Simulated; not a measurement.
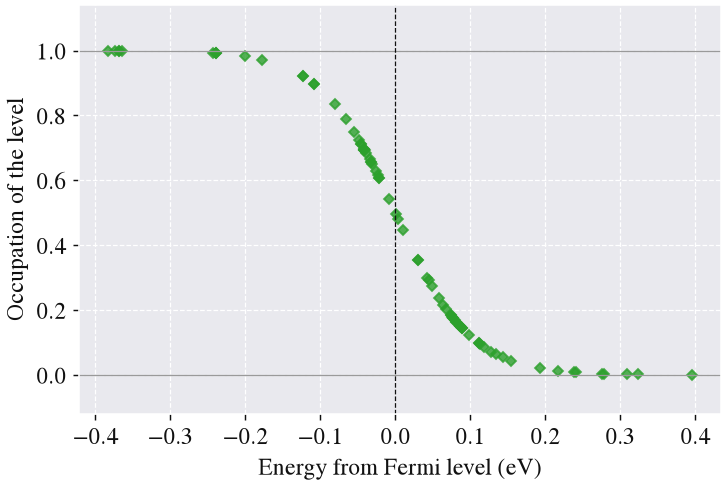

Occupations of the one-electron levels of the k mesh against their energy, from a run on TbGa₃, space group Pm-3m (No. 221), 4 atoms in the cell, with the program.

Name the smearing function and its width.

Fermi-Dirac smearing with a width of 0.05 eV. The occupations stay between 0 and 1 and have long exponential tails; the slope at the Fermi level is 1/(4 × width).

Time and hardware: the run behind this (4 atoms in its input) took 16 s of wall time on one thread (processor not recorded). The program was a development build.
